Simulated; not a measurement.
# SrAl2S4 (Cccm):V_Al, thermodynamic levels from a 56-atom cell, part 2 of 3

Wanted: the transition levels of a vacancy in SrAl2S4 (Cccm), from a cell of 56 host atoms with 1 Al taken out.

Place-levels on PBEsol runs: charge-transition levels and formation energies with image-charge correction and potential alignment at the atomic sites.

So far: Starting point; What was run first.

**3. place-levels, PBEsol**

A charged cell interacts with its images and the background, and its potential has another zero than the host's. place-levels removes the first by a point-charge model, screened by the static dielectric constant since the ions have relaxed around the charge, and the second by comparing potentials at atoms far from the defect.

The host is a run of the defect-free crystal in the same cutoffs, grids and k-points, so that basis and sampling errors cancel in part in the differences. Its band edges come from a run of the primitive cell that searches the zone for them. The host is run in a cell of 28 atoms on a matching mesh. Chemical potentials are energies per atom of Al (fcc), run with the same functional and cutoff.

Input file levels.point.yaml:

```yaml
host:
  run: host.point.run
  levels_from: { run: edges.point.run }
states: [qm3.point.run, qm2_M1.point.run, qm1.point.run, qm1_M2.point.run, q0_M1.point.run, q0_M3.point.run, qp1.point.run, qp1_M2.point.run]
geometry_from:
  qm3.point.run: qm3.relax.run
  qm2_M1.point.run: qm2_M1.relax.run
  qm1.point.run: qm1.relax.run
  qm1_M2.point.run: qm1_M2.relax.run
  q0_M1.point.run: q0_M1.relax.run
  q0_M3.point.run: q0_M3.relax.run
  qp1.point.run: qp1.relax.run
  qp1_M2.point.run: qp1_M2.relax.run
  host.point.run: host.relax.run
chemical_potentials:
  Al:
    energy: -524.553864
    dataset: <sha256 of the dataset>
epsilon: [5.15, 4.65, 4.64]
static_epsilon: [9.32, 8.46, 7.92]
vertical:
  - { from: qm3.point.run, to: qm3.point_neutral.run }
  - { from: qm2_M1.point.run, to: qm2_M1.point_neutral.run }
  - { from: qm1.point.run, to: qm1.point_neutral.run }
  - { from: qm1_M2.point.run, to: qm1_M2.point_neutral.run }
  - { from: qp1.point.run, to: qp1.point_neutral.run }
  - { from: qp1_M2.point.run, to: qp1_M2.point_neutral.run }
```

Run with:

```sh
$ dft place-levels levels.point.yaml -- --threads 8 --pin off --max-ram 22609MiB
```

Output:

```text
[... repeated set-up lines and file paths are left out, and long positions are rounded to six places ...]
(+1/0) 0.768 eV above the valence edge, 3.032 eV under the conduction edge
(0/-1) 1.594 eV above the valence edge, 2.206 eV under the conduction edge; not on the lower envelope
(-1/-2) 1.308 eV above the valence edge, 2.492 eV under the conduction edge; not on the lower envelope
(-2/-3) 1.862 eV above the valence edge, 1.938 eV under the conduction edge
(0/-2) 1.451 eV above the valence edge, 2.349 eV under the conduction edge: charges between them are lowest nowhere
formation energy of charge +1: +4.970 eV with the Fermi level at the valence edge
formation energy of charge 0: +5.738 eV with the Fermi level at the valence edge
formation energy of charge -1: +7.332 eV with the Fermi level at the valence edge
formation energy of charge -2: +8.640 eV with the Fermi level at the valence edge
formation energy of charge -3: +10.502 eV with the Fermi level at the valence edge
vertical -3 to 0: no energy, since no alignment is typed
  the change from vertical[0].from (qm3.point.run) to vertical[0].to (qm3.point_neutral.run): by its spins about the atoms it stands at 0.570 0.431 0.697, with an rms radius of about 2.2 Å (0.6 0.4 2.0 Å across the planes of the cell's vectors); [...]
vertical -2 to 0: no energy, since no alignment is typed
  the change from vertical[1].from (qm2_M1.point.run) to vertical[1].to (qm2_M1.point_neutral.run): by its potential at epsilon [5.15, 4.65, 4.64] it stands at 0.625 0.368 0.600, with an rms radius of about 4.7 Å (2.8 2.6 2.7 Å across the planes of the cell's [...]
vertical -1 to 0: no energy, since no alignment is typed
  the change from vertical[2].from (qm1.point.run) to vertical[2].to (qm1.point_neutral.run): by its potential at epsilon [5.15, 4.65, 4.64] it stands at 0.721 0.254 0.588, with an rms radius of about 3.7 Å (2.2 2.4 1.7 Å across the planes of the cell's [...]
vertical -1 to 0: no energy, since no alignment is typed
  the change from vertical[3].from (qm1_M2.point.run) to vertical[3].to (qm1_M2.point_neutral.run): by its potential at epsilon [5.15, 4.65, 4.64] it stands at 0.670 0.334 0.636, with an rms radius of about 3.8 Å (2.3 2.3 2.1 Å across the planes of the cell's [...]
vertical +1 to 0: no energy, since no alignment is typed
  the change from vertical[4].from (qp1.point.run) to vertical[4].to (qp1.point_neutral.run): by its potential at epsilon [5.15, 4.65, 4.64] it stands at 0.639 0.363 0.640, with an rms radius of about 2.7 Å (1.5 1.5 1.6 Å across the planes of the cell's [...]
vertical +1 to 0: no energy, since no alignment is typed
  the change from vertical[5].from (qp1_M2.point.run) to vertical[5].to (qp1_M2.point_neutral.run): by its spins about the atoms it stands at 0.554 0.437 0.696, with an rms radius of about 3.3 Å (1.9 1.8 2.0 Å across the planes of the cell's vectors); [...]
  edges by pbesol of host.levels_from (edges.point.run), its mesh sampled to repeats of 31.24 Å (the valence edge +0.086 eV and the conduction edge -0.172 eV from those of the host's own run), gap 3.800 eV; the host is sampled to repeats of 23.87 Å
  the defect's cells are sampled to repeats of 23.87 Å, like sampling
  charge +1: -64204.6901 eV with its correction of +0.101 eV, at epsilon [9.32, 8.46, 7.92], aligned at sites: -0.1221 eV, mean over 19 atomic sites at or beyond 5.92 Å from the host's site at [0.6187, 0.3811, 0.6199] by the defect at [0.6192, 0.3808, [...]
  charge 0: +0.000 eV for its dipole among its images, +0.000 omitted
  charge -1: -64193.4437 eV with its correction of +0.378 eV, at epsilon [9.32, 8.46, 7.92], aligned at sites: -0.1551 eV, mean over 19 atomic sites at or beyond 5.92 Å from the host's site at [0.6187, 0.3811, 0.6199] by the defect at [0.6192, 0.3808, [...]
  charge -2: -64187.6939 eV with its correction of +1.138 eV, at epsilon [9.32, 8.46, 7.92], aligned at sites: -0.1224 eV, mean over 19 atomic sites at or beyond 5.92 Å from the host's site at [0.6187, 0.3811, 0.6199] by the defect at [0.6192, 0.3808, [...]
  states[1] (qm2_M1.point.run): levels filled in part (TS 0.002 eV): its energy is of no whole electron's
  charge -3: -64181.3900 eV with its correction of +2.352 eV, at epsilon [9.32, 8.46, 7.92], aligned at sites: -0.1144 eV, mean over 19 atomic sites at or beyond 5.92 Å from the host's site at [0.6187, 0.3811, 0.6199] by the defect at [0.6192, 0.3808, [...]
  charge +1: states[7] (qp1_M2.point.run) stands 0.494 eV higher, with a moment of 2.00 μB against 0.00
  charge 0: states[5] (q0_M3.point.run) stands 0.981 eV higher, with a moment of 3.00 μB against 1.00
  charge -1: states[2] (qm1.point.run) stands 0.238 eV higher, with a moment of 0.00 μB against 2.00
  of states[6] (qp1.point.run): its displacements don't fall off away from the defect: farther atoms stand 0.041 Å off the host's places. [...]
  of states[4] (q0_M1.point.run): its displacements don't fall off away from the defect: farther atoms stand 0.035 Å off the host's places. [...]
  of states[3] (qm1_M2.point.run): it parts from the run at its places by a charge that spreads by about 2.3 Å along one vector (1.6 Å or more is wide), by its potential at epsilon [5.15, 4.65, 4.64], taken for that of held ions (one typed too small widens [...]
  of states[1] (qm2_M1.point.run): it parts from the run at its places by a charge that spreads by about 2.8 Å along one vector (1.6 Å or more is wide), by its potential at epsilon [5.15, 4.65, 4.64], taken for that of held ions (one typed too small widens [...]
  of states[0] (qm3.point.run): it parts from the run at its places by a charge that spreads by about 2 Å along one vector (1.6 Å or more is wide), by the spins about the atoms, where the cell does not tell a trapped carrier from a band state. [...]
  of states[7] (qp1_M2.point.run): it parts from the run at its places by a charge that spreads by about 2 Å along one vector (1.6 Å or more is wide), by the spins about the atoms, where the cell does not tell a trapped carrier from a band state. [...]
  of states[5] (q0_M3.point.run): its displacements don't fall off away from the defect: farther atoms stand 0.014 Å off the host's places. [...]
  of states[2] (qm1.point.run): it parts from the run at its places by a charge that spreads by about 2.4 Å along one vector (1.6 Å or more is wide), by its potential at epsilon [5.15, 4.65, 4.64], taken for that of held ions (one typed too small widens it), [...]
  of vertical[0].from (qm3.point.run): its displacements don't fall off away from the defect: farther atoms stand 0.039 Å off the host's places. [...]
  vertical[0].to (qm3.point_neutral.run): levels filled in part (TS 0.007 eV): its energy is of no whole electron's
  of vertical[0].to (qm3.point_neutral.run): its displacements don't fall off away from the defect: farther atoms stand 0.039 Å off the host's places. [...]
  vertical[1].from (qm2_M1.point.run): levels filled in part (TS 0.002 eV): its energy is of no whole electron's
  of vertical[1].from (qm2_M1.point.run): its displacements don't fall off away from the defect: farther atoms stand 0.038 Å off the host's places. [...]
  vertical[1].to (qm2_M1.point_neutral.run): levels filled in part (TS 0.006 eV): its energy is of no whole electron's
  of vertical[1].to (qm2_M1.point_neutral.run): its displacements don't fall off away from the defect: farther atoms stand 0.038 Å off the host's places. [...]
  of vertical[2].from (qm1.point.run): its displacements don't fall off away from the defect: farther atoms stand 0.027 Å off the host's places. [...]
  of vertical[2].to (qm1.point_neutral.run): its displacements don't fall off away from the defect: farther atoms stand 0.027 Å off the host's places. [...]
  of vertical[3].from (qm1_M2.point.run): its displacements don't fall off away from the defect: farther atoms stand 0.023 Å off the host's places. [...]
  of vertical[3].to (qm1_M2.point_neutral.run): its displacements don't fall off away from the defect: farther atoms stand 0.023 Å off the host's places. [...]
  of vertical[4].from (qp1.point.run): its displacements don't fall off away from the defect: farther atoms stand 0.041 Å off the host's places. [...]
  vertical[4].to (qp1.point_neutral.run): levels filled in part (TS 0.009 eV): its energy is of no whole electron's
  of vertical[4].to (qp1.point_neutral.run): its displacements don't fall off away from the defect: farther atoms stand 0.041 Å off the host's places. [...]
  of vertical[5].from (qp1_M2.point.run): its displacements don't fall off away from the defect: farther atoms stand 0.027 Å off the host's places. [...]
  of vertical[5].to (qp1_M2.point_neutral.run): its displacements don't fall off away from the defect: farther atoms stand 0.027 Å off the host's places. [...]
```

It took 0.95 s on 8 threads of Arm Neoverse V2, shared host.

Under PBEsol the gap is 3.80 eV, (+1/0) 0.77, (0/−1) 1.59, (−1/−2) 1.31, (−2/−3) 1.86 eV; the steps are inverted, so the lowest state changes at (0/−2) 1.45 eV.

Levels between the charges placed, in eV above the valence top:

```
        gap (eV)  (+1/0)  (0/−1)  (−1/−2)  (−2/−3)
PBEsol      3.80    0.77    1.59     1.31     1.86
```

Corrections by state:

```
charge  moment (μB)  image terms and alignment (eV)  band filling (eV)                               ε used  over the lowest of its charge, as the program ranks them, band filling apart (eV)
    +1          0.0                           0.101                  -  principal values (7.92, 8.46, 9.32)                                                                              0.000
     0          1.0                           0.000                  -                                    -                                                                              0.000
    −1          2.0                           0.378                  -  principal values (7.92, 8.46, 9.32)                                                                              0.000
    −2          1.0                           1.138                  -  principal values (7.92, 8.46, 9.32)                                                                              0.000
    −3          0.0                           2.352                  -  principal values (7.92, 8.46, 9.32)                                                                              0.000
    +1          2.0                           0.069                  -  principal values (7.92, 8.46, 9.32)                                                                              0.494
     0          3.0                           0.000                  -                                    -                                                                              0.981
    −1          0.0                           0.371                  -  principal values (7.92, 8.46, 9.32)                                                                              0.238
```

The charged structures listed were also run neutral, and place-levels reads from each pair, by the potential or the spins, how wide the charge is by which they differ; that can be the carrier of either run.

```csv
charge,rms radius (Å),spread where it is widest against the cell (Å),wide from (Å),reading
+1,2.7,1.57,1.60,narrow
−1,3.8,2.27,1.60,wide
−2,4.7,2.83,1.60,wide
−3,2.2,2.03,1.60,wide
```

The neutral runs of these pairs need not share the spin of the lowest neutral state, and very wide values only mean spread over the cell.

From the program's caveats on the states, each cut to its opening words:

- charge +1: its displacements don't fall off away from the defect: farther atoms stand 0.041 Å off the host's places
- charge 0 (1 μB): its displacements don't fall off away from the defect: farther atoms stand 0.035 Å off the host's places
- charge −1 (2 μB): it parts from the run at its places by a charge that spreads by about 2.3 Å along one vector (1.6 Å or more is wide), by its potential at epsilon [5.15, 4.65, [...]
- charge −1 (2 μB): its displacements don't fall off away from the defect: farther atoms stand 0.023 Å off the host's places
- charge −2 (1 μB): it parts from the run at its places by a charge that spreads by about 2.8 Å along one vector (1.6 Å or more is wide), by its potential at epsilon [5.15, 4.65, [...]
- charge −2 (1 μB): its displacements don't fall off away from the defect: farther atoms stand 0.038 Å off the host's places
- charge −3, +1 (2 μB): it parts from the run at its places by a charge that spreads by about 2 Å along one vector (1.6 Å or more is wide), by the spins about the atoms, where the [...]
- charge −3: the far atoms show a dipole or second moment of the defect's charge, for which the correction takes or leaves out 0.055 eV: further moments aren't read, and [...]
- charge −3: its displacements don't fall off away from the defect: farther atoms stand 0.039 Å off the host's places
- charge +1 (2 μB), −1: its displacements don't fall off away from the defect: farther atoms stand 0.027 Å off the host's places
- charge 0 (3 μB): its displacements don't fall off away from the defect: farther atoms stand 0.014 Å off the host's places
- charge −1: it parts from the run at its places by a charge that spreads by about 2.4 Å along one vector (1.6 Å or more is wide), by its potential at epsilon [5.15, 4.65, [...]

Chemical potentials of the elements' reference phases, run alike. Formation energy by charge state (elemental references; gap 3.80 eV):

| charge | at valence top (eV) | at conduction bottom (eV) | correction included (eV) |
| --- | --- | --- | --- |
| +1 | 4.97 | 8.77 | 0.10 |
| 0 | 5.74 | 5.74 | 0.00 |
| −1 | 7.33 | 3.53 | 0.38 |
| −2 | 8.64 | 1.04 | 1.14 |
| −3 | 10.50 | -0.90 | 2.35 |

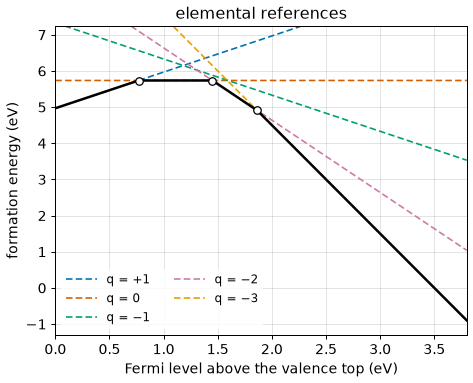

Formation energy against Fermi level; the thick line follows the lowest charge state and circles mark the transition levels.

[end of part 2 of 3]

[Logs are printed without paths, hosts, clocks, repeated set-up lines and the standing remarks that a program may print on its own settings, such as how far it seeks lower states.]

[Hosts, paths, dates, database ids (printed as entryN), source tags and the programs' standing remarks are cut or masked in the printed files.]

[Where a table of states has a column of steps, it counts the stored structures, which are thinned; the runs took as many ionic steps or more.]

[A defect's name tells the site on which it was built; relaxed atoms can leave that site.]

[For some hosts the program warned that the k-mesh of the response run may be too coarse for force constants and the static dielectric constant; such warnings are not shown here.]
